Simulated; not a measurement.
Single-point calculation of C₉H (part 1 of 2)

- system: C₉H (slab, 10 atoms in the cell)
- method: DFT, PBEsol, plane waves, PAW, spin-polarised

The structure derives from an entry of the Crystallography Open Database. Figures and captions count atoms from 1; the log counts them from 0 in places.

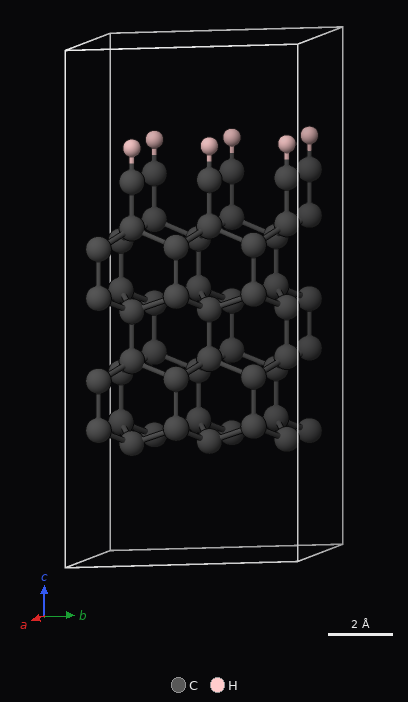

Figure 1. The structure as given in the input (ball-and-stick view of the 2 × 3 repeat of the cell, with the vacuum cut short, seen slightly off an axis). An atom can appear more than once, as a periodic image.

**Input**
```yaml
crystal:
  lattice:
    - [2.4988149563, 0.0, 0.0]
    - [-1.2494074781, 2.1640372315, 0.0]
    - [0.0, 0.0, 26.863868273]
  atoms:
    - { symbol: C, position: [0.3333333333, 0.6666666667, 0.316410128] }
    - { symbol: C, position: [0.6666666667, 0.3333333333, 0.3358643168] }
    - { symbol: C, position: [0.6666666667, 0.3333333333, 0.3938531014] }
    - { symbol: C, position: [0.3333333333, 0.6666666667, 0.4133072902] }
    - { symbol: C, position: [0.3333333333, 0.6666666667, 0.4713698184] }
    - { symbol: C, position: [0.6666666667, 0.3333333333, 0.490868352] }
    - { symbol: C, position: [0.6666666667, 0.3333333333, 0.5486294311] }
    - { symbol: C, position: [0.3333333333, 0.6666666667, 0.5691569925] }
    - { symbol: C, position: [0.3333333333, 0.6666666667, 0.6232919154], spin: 1.0 }
    - { symbol: H, position: [0.3333333333, 0.6666666667, 0.6632059296] }
basis:
  ecutwfc: 420
kpoints:
  mp_grid: { grid: [12, 12, 1] }
hamiltonian:
  xc: pbesol
scf:
  occupations: { method: gaussian, width: 0.1 }
output:
  forces: true
  eigenvalues: true
magnetization:
  spin_polarized: true
efield:
  axis: 3
  dipole_correction: true
  ramp_width: 0.04
```

Command:
```bash
dft run input.yaml --threads 2 --pin off --max-ram 5120MiB --backend cpu --events-out ev --progress --plain --runs-dir out
```

**Output**
```
Engine: dft, x86_64-unknown-linux-gnu
Pseudopotentials: kind: paw
Pseudopotential: C, paw, valence charge 4, recommended cutoff 420 eV (normal), C.paw
Pseudopotential: H, paw, valence charge 1, recommended cutoff 420 eV (normal), H.paw
Functional definition: PBEsol
  exchange = pbesol_x
  correlation = pbesol_c
Crystal: 10 atoms, lattice volume = 145.267 Å³
Basis set: ecut = 420 eV, 2807 PW (Γ), exchange–correlation on 36×36×360 points (8 copies of the dense FFT grid, shifted against one another)
Bands: 29, of which v1, the nominal top of the filled ones, is band 19 counted from 1 (18 counted from 0)
Symmetry: 6 space group operations
k-points: 19 of 144 (time reversal used)
Non-local potential: C, projectors of the file, l = 0: 2, l = 1: 2, l = 2: 1
Non-local potential: H, projectors of the file, l = 0: 2, l = 1: 1
PAW form: soft (Blöchl's): semilocal exchange-correlation on the pseudo side does not see the compensation charge
PAW frozen core: C, regenerated for the run's functional, and the local potential with it (the file was generated under x = pbe(κ = 0.804, μ = 0.2195149727645171), c = pbe(β = 0.06672455060314922))
PAW one-centre angular grid: C, 110 points (default); XC on 64 Gauss nodes
PAW one-centre angular grid: H, 110 points (default); XC on 64 Gauss nodes
Initial density: superposition of atomic densities (neutral atoms: chi_scale 0, normalization atom)
Starting moments: Σ|m| = 1 μB on 1 of 10 sites
Initial wavefunctions: pseudopotential atomic-orbital guess
Functional: x = pbesol(κ = 0.804, μ = 0.12345679012345678), c = pbesol(β = 0.046)
```

The run behind this (10 atoms in its input) took 11 s of wall time on 2 threads of Intel Xeon Platinum 8559C (Emerald Rapids), with a peak memory of 0.47 GiB. The host was shared, so the time is rough. The program was a development build.
